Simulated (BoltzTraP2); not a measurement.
# CaC₂: the thermopower peaks and the band gap

CaC₂, trigonal, space group R3̄m (No. 166); a = 3.770 Å and c = 11.558 Å. Bands from the unnamed code with LDA, interpolated and summed by BoltzTraP2 with a constant relaxation time.

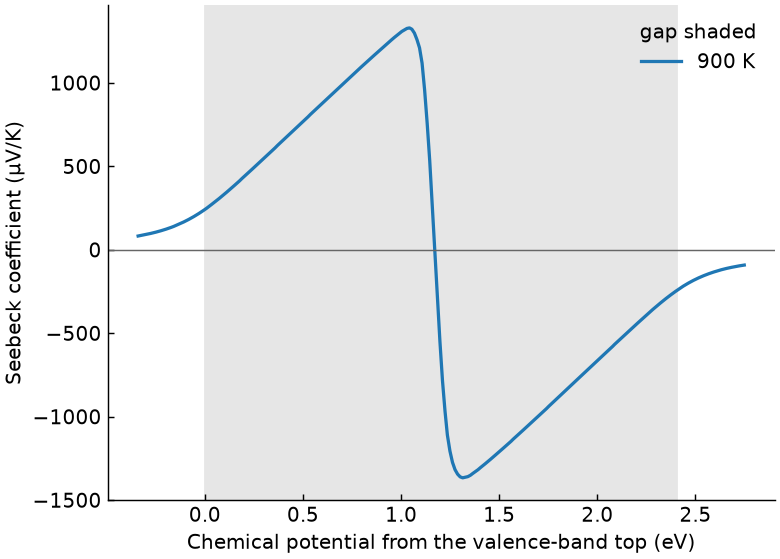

At 900 K S reaches 1330 µV/K on the hole side of the gap and −1366 µV/K on the electron side. It passes through zero at 1.17 eV, where the parts of holes and electrons cancel, close to the middle of the gap. The rule of Goldsmid and Sharp, E_g ≈ 2e|S|T at the largest |S|, gives 2.46 eV; the gap of these bands is 2.40 eV. LDA tends to make gaps too small, and the peaks with them. The run says nothing on whether this crystal structure is the stable one.

Values given without a source come from calculations.

Measured cost of this study's runs, whether or not they are used above (LDA, CaC2, 3 atoms), all on 2 threads of Arm Neoverse V1, shared host:

| program | run | k-mesh | cutoff | dense mesh | wall time |
| --- | --- | --- | --- | --- | --- |
| unnamed code | cell relaxation | 9×9×9 | 420 eV | – | 3.9 s |
| unnamed code | SCF, dense-mesh levels and bands, from a saved state | 9×9×9 | 420 eV | 15×15×15 | 6.6 s |
| BoltzTraP2 | BoltzTraP2 interpolation and integration | – | – | 15×15×15 | 5.2 s |
